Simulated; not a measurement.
# La3Tl: spectral function in the small cell's zone

How much of the parent's band structure survives the superstructure in La3Tl? Spin–orbit coupling is left out of the bands unless a step names it.

Method: DFT, LDA+U, plane-wave PAW, default files, scalar-relativistic.

## (1) Starting point

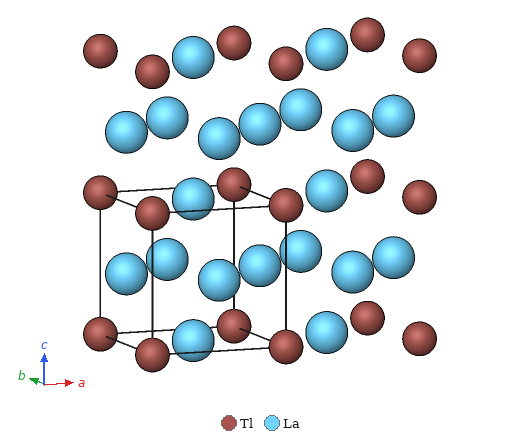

Start, viewed slightly off an axis; thallium brown, lanthanum blue. 2×1×2 cells are drawn. Some periodic images of atoms are drawn too.

Structure file:

```cif
data_structure
_symmetry_space_group_name_H-M 'P 1'
_symmetry_Int_Tables_number 1
_cell_length_a 5.0600
_cell_length_b 5.0600
_cell_length_c 5.0600
_cell_angle_alpha 90.000
_cell_angle_beta 90.000
_cell_angle_gamma 90.000
_cell_volume 129.55
loop_
_atom_site_label
_atom_site_type_symbol
_atom_site_fract_x
_atom_site_fract_y
_atom_site_fract_z
_atom_site_occupancy
Tl1 Tl 0.00000 0.00000 0.00000 1
La2 La 0.50000 0.50000 0.00000 1
La3 La 0.50000 0.00000 0.50000 1
La4 La 0.00000 0.50000 0.50000 1
```

## (2) Effective bands

The supercell folds the bands of 4 small cells together. Projecting each state on the small cell's wave vectors undoes that and gives the initial-state part of what angle-resolved photoemission maps, without matrix elements.

The input, input.yaml:

```yaml
crystal:
  lattice:
    - [5.06, 0.0, 0.0]
    - [0.0, 5.06, 0.0]
    - [0.0, 0.0, 5.06]
  atoms:
    - { symbol: Tl, position: [0.0, 0.0, 0.0] }
    - { symbol: La, position: [0.5, 0.5, 0.0] }
    - { symbol: La, position: [0.5, 0.0, 0.5] }
    - { symbol: La, position: [0.0, 0.5, 0.5] }
kpoints:
  mp_grid: { grid: [8, 8, 8] }
  band_path:
    path:
      - [[0.0, 0.0, 0.0], [0.0, 0.5, 0.0], [0.5, 0.5, 0.0], [0.0, 0.0, 0.0], [0.5, 0.5, 0.5], [0.0, 0.5, 0.0]]
      - [[0.5, 0.5, 0.5], [0.5, 0.5, 0.0]]
    npoints: 8
scf:
  occupations: { method: fermi_dirac, width: 0.05 }
  n_extra_bands: 10
hamiltonian:
  xc: lda
  pseudopotentials: { kind: paw }
  hubbard: [{ species: La, l: f, u_eff: 6 }]
output:
  forces: true
  stress: true
  dos:
    projected: true
    de: 0.05
    e_range: [-30, 12]
    nscf_kmesh: { grid: [10, 10, 10] }
  fatbands: true
  eigenstates:
    kpoints:
      - [0.0, 0.0, 0.0]
      - [0.0, 0.08333333, 0.0]
      - [0.0, 0.16666667, 0.0]
      - [0.0, 0.25, 0.0]
      - [0.0, 0.33333333, 0.0]
      - [0.0, 0.41666667, 0.0]
      # [... 44 more points ...]
      - [0.16666667, 0.0, 0.0]
      - [0.08333333, 0.0, 0.0]
    e_range: [-9.0, 4.0]
    unfold: { supercell_matrix: [[-1, 1, 1], [1, -1, 1], [1, 1, -1]] }
```

The run is started by

```sh
$ dft run input.yaml --threads 2 --pin off --max-ram 6144MiB --backend cpu --events-out ev --progress --plain --runs-dir out
```

Numbers of over 12 decimals in the logs are rounded to 6 here.

What it wrote:

```text
Tl: projections on atomic orbitals take those of the free atom [Xe 4f14] 5d10 6s2 6p1, of charge +0.00 (hamiltonian.pseudopotentials.projection_atoms); the dataset's partial waves leave at most 3.0e-5 of an orbital's norm unspanned inside its sphere
La: projections on atomic orbitals take those of the free atom [Kr 4d10] 4f0 5s2 5p6 5d1 6s2, of charge +0.00 (hamiltonian.pseudopotentials.projection_atoms); the dataset's partial waves leave at most 1.9e-5 of an orbital's norm unspanned inside its sphere
scf.n_extra_bands = 10 over 23 filled bands (N_el = 46.0): the run solves 33 bands
Engine: dft, aarch64-unknown-linux-gnu
Pseudopotentials: kind: paw
Pseudopotential: Tl, paw, valence charge 13, recommended cutoff 420 eV (normal), Tl.paw
Pseudopotential: La, paw, valence charge 11, recommended cutoff 420 eV (normal), La.paw
Functional definition: SPW92
  exchange = slater_x
  correlation = pw_c
Crystal: 4 atoms, lattice volume = 129.554 Å³
Basis set: ecut = 420 eV, 2517 PW (Γ)
Bands: 33, of which v1, the nominal top of the filled ones, is band 23 counted from 1 (22 counted from 0)
Symmetry: 48 space group operations
Space group: Pm-3m (ITA 221), of the structure as read, at distance tolerance 5.1e-5 Å
k-points: 35 of 512
Non-local potential: Tl, projectors of the file, l = 0: 2, l = 1: 2, l = 2: 2, l = 3: 1
Non-local potential: La, projectors of the file, l = 0: 3, l = 1: 2, l = 2: 2, l = 3: 3
PAW form: soft (Blöchl's): semilocal exchange-correlation on the pseudo side does not see the compensation charge
PAW frozen core: Tl, regenerated for the run's functional, and the local potential with it (the file was generated under x = pbe(κ = 0.804, μ = 0.219515), c = pbe(β = 0.066725))
PAW frozen core: La, regenerated for the run's functional, and the local potential with it (the file was generated under x = pbe(κ = 0.804, μ = 0.219515), c = pbe(β = 0.066725))
PAW one-centre angular grid: Tl, 590 points (default); XC on 64 Gauss nodes
PAW one-centre angular grid: La, 590 points (default); XC on 64 Gauss nodes
Initial density: superposition of atomic densities (chi_scale 0.1, normalization cell, long waves kept (reshape's long-wave potential 0.00 eV rms))
Initial wavefunctions: pseudopotential atomic-orbital guess
Functional: x = slater, c = lda
SCF iter   1: F=—  HF=-29377.320361 eV  |F-HF|=—  |Δ(HF+E_count)|=         —  Δρ=4.29e-2  dr2=6.35e0  ethr=3.10e-3  ⟨swp⟩=7.7  Hψ=5888  notcnv=0  defer=5
preconditioner: auto → Kerker (q_TF=auto, 2.296 Å⁻¹)  [metal: Δε(μ)=0.031 eV  Ē_g=12.104 eV  σ=0.050 eV  W_gap=0.15  n_scr=26 (ndim 8)  ℏωp=20.6 eV  f_vac=0.000  D(μ)=5.07/eV (n_scr^D=32)]
SCF iter   2: F=—  HF=-29375.899321 eV  |F-HF|=—  |Δ(HF+E_count)|=    1.42e0  Δρ=2.02e-2  dr2=1.62e0  ethr=3.10e-3  ⟨swp⟩=3.1  Hψ=2289  notcnv=0  defer=63
SCF iter   3: F=—  HF=-29375.462881 eV  |F-HF|=—  |Δ(HF+E_count)|=   4.36e-1  Δρ=4.56e-3  dr2=6.03e-2  ethr=3.10e-3  ⟨swp⟩=3.3  Hψ=2216  notcnv=0  defer=72
SCF iter   4: F=—  HF=-29375.445670 eV  |F-HF|=—  |Δ(HF+E_count)|=   1.72e-2  Δρ=1.21e-3  dr2=2.37e-3  ethr=1.31e-4  ⟨swp⟩=3.7  Hψ=2101  notcnv=0  defer=72
SCF iter   5: F=—  HF=-29375.445077 eV  |F-HF|=—  |Δ(HF+E_count)|=   5.93e-4  Δρ=2.47e-4  dr2=9.62e-5  ethr=5.16e-6  ⟨swp⟩=2.0  Hψ=1652  notcnv=0  defer=72
SCF iter   6: F=—  HF=-29375.445052 eV  |F-HF|=—  |Δ(HF+E_count)|=   2.48e-5  Δρ=4.58e-5  dr2=5.27e-6  ethr=2.09e-7  ⟨swp⟩=2.4  Hψ=1585  notcnv=0  defer=72
SCF iter   7: F=—  HF=-29375.445051 eV  |F-HF|=—  |Δ(HF+E_count)|=   1.39e-6  Δρ=1.03e-5  dr2=1.78e-7  ethr=1.15e-8  ⟨swp⟩=2.6  Hψ=1857  notcnv=0  defer=72
SCF iter   8: F=-29375.445051 eV  HF=-29375.445051 eV  |F-HF|=4.28e-9  |Δ(HF+E_count)|=   3.57e-8  Δρ=1.55e-6  dr2=7.30e-9  ethr=2.17e-10  ⟨swp⟩=16.1  Hψ=6880  notcnv=0
SCF 1 converged in 8 iterations: F = -29375.445051 eV  dr2 = 7.30e-9
  greatest PAW one-centre occupation: 0.975 electrons in one spin orbital (limit 2), on the La atom at site 1 (counted from 0), in its partial waves of l = 0
NSCF: frozen V_eff on 50 k-points
NSCF: frozen V_eff on 56 k-points
[...]
SCF converged after 8 iterations
Free energy (F): -29375.445051 eV
Harris-Foulkes:  -29375.445051 eV  (|F-HF|=4.28e-9)
Internal energy: -29375.396194 eV  (E = F + TS)
E sigma→0 (E₀):  -29375.420622 eV
Entropy (-TS):   -0.048857 eV (-12.214 meV/atom)
Fermi energy:    11.682852 eV
--- Per-component energies (eV) ---
  E_band       = -92.425092
  E_kinetic    = 919.021906
  E_local      = -1843.403959  (includes V_loc(G=0)·N_el)
  E_nonlocal   = 608.751032
  E_hartree    = 642.144443
  E_xc         = -646.520348
  E_vxc        = -588.833378  (∫ρ·V_xc dr)
  E_hubbard    = 0.352047  (on-site DFT+U / exact-exchange correction)
  E_vhub       = 0.350963  (the Hubbard potential's part of the band-sum identity)
  E_paw        = -25595.877282  (= ΣΔE_a)
  E_vpaw       = -472.600139  (= ΣTr[D̂ρ^β])
  E_aug_tail   = 0.000031  (compensation charges beyond the density's cutoff)
  E_ewald      = -3460.690653
  E_core_change = 0.826588  (= ΣΔE_core)
  E_smearing   = -0.048857  (= −TS)
  E_closure    = 0.000000  (closes the sum)
  Σ components = -29375.445051   (vs F -29375.445051, Δ=0.00e0)
--- Forces (eV/Å), atoms counted from 1 ---
  atom   1  Tl    -0.00000000     0.00000000     0.00000000
  atom   2  La     0.00000000    -0.00000000     0.00000000
  atom   3  La     0.00000000    -0.00000000     0.00000000
  atom   4  La     0.00000000     0.00000000     0.00000000
  max |Σ_I F_I| component: 2.01e-29 eV/Å
--- Stress (GPa, compression-positive) ---
       -2.089358       0.000000       0.000000
        0.000000      -2.089358       0.000000
        0.000000       0.000000      -2.089358
  P = ⅓ Tr σ = -2.0894 GPa (-20.894 kbar)
--- Band table (eV; the first three rows and the last of 35) ---
  k-point 0: bands = [... 19 lower, 10.7394, 10.7394, 10.7394, 10.7862, 10.7862, 13.0394, 13.0394, 13.0394, ... 6 higher]
  k-point 1: bands = [... 19 lower, 10.6136, 10.7757, 10.7987, 10.7987, 10.9420, 12.6325, 12.8415, 12.8415, ... 6 higher]
  k-point 2: bands = [... 19 lower, 10.0542, 10.8715, 10.8990, 10.8990, 11.3869, 12.5173, 12.6707, 12.6707, ... 6 higher]
  k-point 34: bands = [... 19 lower, 10.4781, 10.4781, 12.0806, 12.0806, 12.0806, 12.8740, 12.8740, 12.8740, ... 6 higher]
Occupation matrices written to <dir>
```

Wall time 21 s (2 threads of Arm Neoverse V2, shared host); peak memory 0.64 GiB.

This step gave:

```yaml
free_energy: -29375.4451 eV
energy_at_zero_smearing: -29375.4206 eV
smearing_term_ts: 0.04886 eV
fermi_energy: 11.68 eV
symmetry_operations: 48
pressure: -2.089 GPa
zero_of_energy: Fermi level
share_of_occupied_states_in_no_projected_shell: 8.00e-4 of the occupied states in the window
dos_at_the_fermi_level: 6.511 states/eV/cell
```

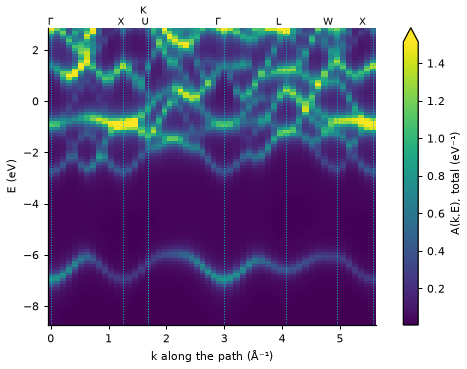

A(k,E), total over k along the path and E. Zero: Fermi level.

The electronic bands at the labelled points (eV, zero at the Fermi level; # counts the bands kept):

| point | #8 | #9 | #10 | #11 | #12 | #13 | #14 | #15 |
| --- | --- | --- | --- | --- | --- | --- | --- | --- |
| Γ | -0.93 | -0.93 | -0.93 | -0.88 | -0.88 | 1.37 | 1.37 | 1.37 |
| X | -1.27 | -0.78 | -0.78 | -0.63 | 0.76 | 1.52 | 1.54 | 1.54 |
| M | -1.46 | -1.46 | -0.02 | -0.02 | 0.41 | 0.55 | 1.52 | 1.52 |
| Γ | -0.93 | -0.93 | -0.93 | -0.88 | -0.88 | 1.37 | 1.37 | 1.37 |
| R | -1.19 | -1.19 | 0.41 | 0.41 | 0.41 | 1.21 | 1.21 | 1.21 |
| X | -1.27 | -0.78 | -0.78 | -0.63 | 0.76 | 1.52 | 1.54 | 1.54 |
| jump to R | -1.19 | -1.19 | 0.41 | 0.41 | 0.41 | 1.21 | 1.21 | 1.21 |
| M | -1.46 | -1.46 | -0.02 | -0.02 | 0.41 | 0.55 | 1.52 | 1.52 |

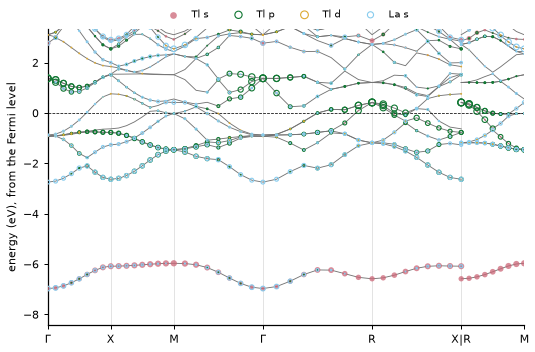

Electronic bands along the path; dots are coloured as in the legend, and their area grows with the weight.

Peaks of A(k,E) at the labelled points: for each region the eleven nearest the zero at most, each over 6 % of that point's highest, and the highest may be left out; weight and spread sum the levels within three half widths or 0.3 eV, so near peaks share levels. Peaks of the spectral function:

| point | weight on | E (eV) | A (1/eV) | weight near the peak | rms spread of levels (eV) |
| --- | --- | --- | --- | --- | --- |
| Γ | total | -6.98 | 0.818 | 0.513 | 0 |
| Γ | total | -2.74 | 0.405 | 0.241 | 0 |
| Γ | total | -0.92 | 1.151 | 0.719 | 0.021 |
| Γ | total | 1.38 | 0.678 | 0.381 | 0 |
| X | total | -6.96 | 0.262 | 0.162 | 0 |
| X | total | -2.74 | 0.434 | 0.253 | 0 |
| X | total | -0.9 | 2.259 | 1.427 | 0.023 |
| X | total | 1.38 | 1.422 | 0.873 | 0 |
| U | total | -6.32 | 0.287 | 0.177 | 0 |
| U | total | -1.82 | 0.552 | 0.765 | 0.221 |
| U | total | -1.36 | 1.108 | 1.041 | 0.27 |
| U | total | -0.32 | 0.958 | 0.751 | 0.262 |
| U | total | 0.26 | 0.481 | 0.751 | 0.262 |
| U | total | 1.34 | 0.72 | 0.418 | 0.007 |
| K | total | -6.32 | 0.287 | 0.177 | 0 |
| K | total | -1.82 | 0.552 | 0.765 | 0.221 |
| K | total | -1.36 | 1.108 | 1.041 | 0.27 |
| K | total | -0.32 | 0.958 | 0.751 | 0.262 |
| K | total | 0.26 | 0.481 | 0.751 | 0.262 |
| K | total | 1.34 | 0.72 | 0.418 | 0.007 |
| L | total | -6.58 | 0.402 | 0.25 | 0 |
| L | total | -1.18 | 1.225 | 0.75 | 0 |
| L | total | 0.42 | 1.298 | 0.75 | 0 |
| L | total | 1.2 | 1.302 | 0.75 | 0 |
| L | total | 2.76 | 1.589 | 1.25 | 0.151 |
| W | total | -6.08 | 0.288 | 0.177 | 0 |
| W | total | -2.64 | 0.321 | 0.181 | 0 |
| W | total | -1.24 | 0.711 | 1.139 | 0.219 |
| W | total | -0.78 | 1.423 | 1.14 | 0.219 |
| W | total | 0.76 | 0.743 | 0.387 | 0 |
| W | total | 1.54 | 1.316 | 1.027 | 0.192 |
| W | total | 2.86 | 1.237 | 0.929 | 0.145 |

The DOS has structure finer than the step of the table below, so its rows give means over 2 eV, whole bins alone (the curve runs from -19.2 to 2.58 eV). Peaks (eV: height): total -16.0: 21.2, -10.9: 100; La 5d -1.3: 4.16, -1.0: 4.79, 0.1: 5.53, 1.0: 5.94; Tl 5d -10.9: 98.9; Tl 6p -1.3: 1.78, -1.0: 1.28, -0.7: 1.22, 0.1: 1.07; La 6s -6.1: 0.629, -2.0: 1.25, -1.3: 0.995, 2.4: 0.268.

* holds the states left over by the projection beside any projected weight of its own. The DOS by E, zero at the Fermi level; means over each step; 7 of 9 lines; values in states/eV/cell:

| E (eV) | total | La 5d | Tl 5d | Tl 6p | La 6s | Tl 6s | La 6p* |
| --- | --- | --- | --- | --- | --- | --- | --- |
| -18 | 2.26 | 0.0521 | 0.00222 | 0.0340 | 0.0335 | 0.00598 | 0 |
| -16 | 6.74 | 0.112 | 0.00766 | 0.0403 | 0.0530 | 0.00310 | 0 |
| -14 | 0 | 0 | 0 | 0 | 0 | 0 | 0 |
| -12 | 0.625 | 0.00390 | 0.618 | 2.1e-5 | 9.9e-4 | 0 | 0.00171 |
| -10 | 4.38 | 0.0273 | 4.33 | 1.5e-4 | 0.00691 | 0 | 0.0120 |
| -8 | 4.9e-4 | 5.8e-5 | 0 | 0 | 1.9e-4 | 2.3e-4 | 2.7e-6 |
| -6 | 1.000 | 0.190 | 6.2e-4 | 0.00488 | 0.124 | 0.644 | 0.0314 |
| -4 | 0 | 0 | 0 | 0 | 0 | 0 | 0 |
| -2 | 2.43 | 1.31 | 0.00505 | 0.561 | 0.443 | 0.0168 | 0.0706 |
| 0 | 4.70 | 3.66 | 0.0137 | 0.573 | 0.190 | 0.0212 | 0.140 |

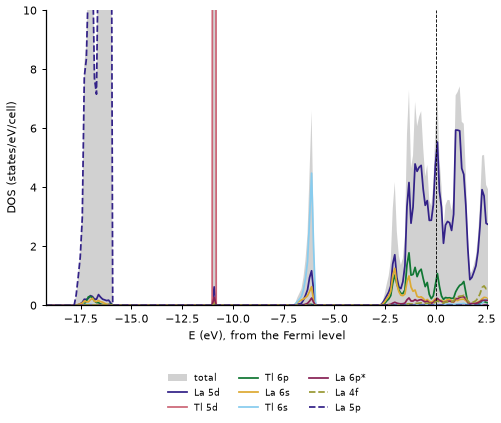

DOS, plotted against E. The peaks of deep states run off the scale.

This run's widths, added to any smearing of the DOS itself: Gaussian 0.6 eV, Lorentzian 0.1 eV plus 0.08 an eV of depth. Intensity against binding energy, zero at the Fermi level; values in % of the maximum within 13 eV:

| binding energy (eV) | 21.2 eV | 100 eV | 1486.7 eV | 5950 eV |
| --- | --- | --- | --- | --- |
| 0.0 | 47.7 | 3.68 | 7.93 | 4.33 |
| 2.5 | 11.6 | 1.19 | 2.69 | 2.36 |
| 5.0 | 1.19 | 1.04 | 1.51 | 1.83 |
| 7.5 | 0.940 | 2.66 | 3.23 | 3.60 |
| 10.0 | - | 29.8 | 30.2 | 30.4 |
| 12.5 | - | 11.9 | 13.5 | 14.1 |
| 15.0 | - | 5.55 | 16.5 | 20.7 |
| 17.5 | - | 9.50 | 34.7 | 44.2 |

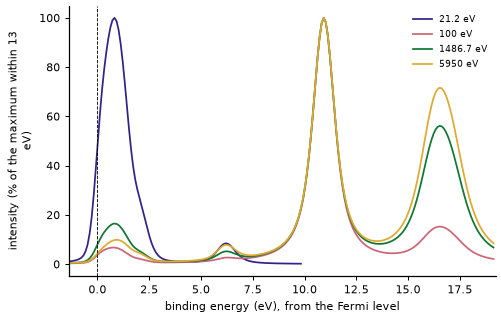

Intensity against binding energy.

Maxima picked by a test of local sharpness, so broad peaks and shoulders can be missing; peaks within 0.45 eV of a curve's cut are left out. Valence peaks, by row:

| photon energy (eV) | binding energy (eV) | height (% of the maximum within 13 eV) | main shell | its share (%) |
| --- | --- | --- | --- | --- |
| 21.2 | 6.2 | 8.435 | La 5d | 81.76 |
| 21.2 | 0.8 | 100 | La 5d | 94.5 |
| 100 | 16.55 | 15.22 | La 5p | 91.03 |
| 100 | 10.95 | 100 | Tl 5d | 99.55 |
| 100 | 0.75 | 6.722 | La 4f | 46.11 |
| 1487 | 16.55 | 56.13 | La 5p | 97.2 |
| 1487 | 10.95 | 100 | Tl 5d | 98.63 |
| 1487 | 6.25 | 5.188 | Tl 6s | 44.32 |
| 1487 | 0.85 | 16.46 | La 5d | 84.25 |
| 5950 | 16.55 | 71.62 | La 5p | 97.99 |
| 5950 | 10.95 | 100 | Tl 5d | 98.36 |
| 5950 | 6.2 | 7.812 | Tl 6s | 68.19 |
| 5950 | 0.9 | 9.855 | La 5d | 58.12 |

The spectra weight each projected shell by its atomic cross section (Dirac–Hartree–Slater) and angular factor, for unpolarised light with the analyser at 90° from the beam. Broadening, on top of any smearing of the DOS itself: a Gaussian of 0.6 eV and a Lorentzian of 0.1 eV plus 0.08 times the binding energy (full widths), Fermi edge at 300 K. Curves are cut 10 eV under the photon energy, above any shell that the free atom's threshold puts out of reach, or at the lower edge of the window: 9.9 eV at 21.2 eV, 19.2 eV at 100 eV, 19.2 eV at 1486.7 eV and 19.2 eV at 5950 eV. A star in tables and legends marks shells that hold the states left over by the projection (0.1 % of the filled ones), a stand-in for orbitals that the files don't project on. Dipole terms alone, which is rough above 3 keV; no background, satellites or final-state effects.

Share of each shell in the spectrum's area (%), by photon energy:

| shell | 21.2 eV | 100 eV | 1486.7 eV | 5950 eV |
| --- | --- | --- | --- | --- |
| Tl 6s | 1.1 | 0.4 | 0.9 | 1.9 |
| Tl 6p | 5.5 | 0.4 | 0.6 | 1.2 |
| Tl 5d | 0.0 | 76.8 | 47.9 | 43.4 |
| La 5p | 0.0 | 17.3 | 42.8 | 50.0 |
| La 5d | 93.0 | 1.9 | 7.2 | 2.7 |
| La 4f | 0.1 | 2.7 | 0.2 | 0.0 |

States with weight above 0.08 nearest the zero at Γ of the zone, within the window kept, -7.0 to 2.9 eV (levels that the program groups as degenerate share a row):

| E (eV) | weight, total |
| --- | --- |
| -6.97 | 0.51 |
| -2.75 | 0.24 |
| -0.93 | 0.53 |
| -0.88 | 0.19 |
| 1.37 | 0.38 |
| 2.77 | 0.38 |

States with weight above 0.08 nearest the zero at X of the zone, within the window kept, -7.0 to 2.9 eV (levels that the program groups as degenerate share a row):

| E (eV) | weight, total |
| --- | --- |
| -6.97 | 0.16 |
| -2.75 | 0.25 |
| -0.93 | 0.82 |
| -0.88 | 0.60 |
| 1.37 | 0.87 |
| 2.77 | 0.21 |

States with weight above 0.08 nearest the zero at U of the zone, within the window kept, -7.0 to 2.9 eV (levels that the program groups as degenerate share a row):

| E (eV) | weight, total |
| --- | --- |
| -6.33 | 0.18 |
| -1.86 | 0.23 |
| -1.37 | 0.54 |
| -1.18 | 0.10 |
| -1.04 | 0.18 |
| -0.32 | 0.52 |
| 0.27 | 0.20 |
| 1.35 | 0.38 |
| 2.60 | 0.10 |

States with weight above 0.08 nearest the zero at K of the zone, within the window kept, -7.0 to 2.9 eV (levels that the program groups as degenerate share a row):

| E (eV) | weight, total |
| --- | --- |
| -6.33 | 0.18 |
| -1.86 | 0.23 |
| -1.37 | 0.54 |
| -1.18 | 0.10 |
| -1.04 | 0.18 |
| -0.32 | 0.52 |
| 0.27 | 0.20 |
| 1.35 | 0.38 |
| 2.60 | 0.10 |

At the Fermi level the DOS is 6.51 states/eV a cell, and on the broadened curves La 5d holds 79 % of the total there.

## (3) Summary of results

```yaml
least_gap_of_the_main_run_on_its_meshes_and_path: under 0.05 eV or none
weight_of_the_stored_levels_near_the_edges_6_ev_each_way_at_most_held_by_levels_of_under_half_a_state: 65 %, in 7.5 levels a point
strongest_listed_peak_within_13_ev_of_the_zero_at_1486p7_ev: 10.9 eV binding, mostly Tl 5d
strongest_listed_peak_within_13_ev_of_the_zero_at_21p2_ev: 0.8 eV binding, mostly La 5d
tl_5d_centre_of_the_filled_part: -10.91 eV (9.9 states an atom)
```

**Reading.** In La3Tl, 8 % of the unfolded weight of the stored levels near the edges (6 eV each way at most) lies in levels of weight 0.8 or more, which follow one band of the small cell, and 65 % in levels under 0.5; close or degenerate levels can share a band's weight without a visible splitting, and the cell has no clear gap on its mesh. At 21.2 eV the valence spectrum has its highest listed peak within 9.45 eV at 0.8 eV (La 5d). At 1486.7 eV the valence spectrum has its highest listed peak within 13 eV at 10.9 eV (Tl 5d). The shell named is the one with most of the intensity, cross sections included, not always the one with most states there. Spin–orbit coupling is left out, which matters for the heavy atoms here. The small cell is a construct: the lattice that results if the sites told apart by the superstructure are taken as alike. No such crystal need exist. Point labels of the unfolded spectra are those of the small cell's ideal zone; band tables of other cells use their own zones, and a strained cell shifts the points a little. In an ordered cell, fractional weights come from the new period, which folds the small cell's bands onto each other and mixes them.

[Logs are printed without paths, hosts, clocks, repeated set-up lines and the standing remarks that a program may print on its own settings, such as how far it seeks lower states.]

[Hosts, paths, dates, database ids (printed as entryN), source tags and the programs' standing remarks are cut or masked in the printed files.]

[Maps of the electrostatic potential energy from the program leave out the sawtooth potential of an applied field or a dipole correction, so their vacuum need not be flat; work functions include it.]
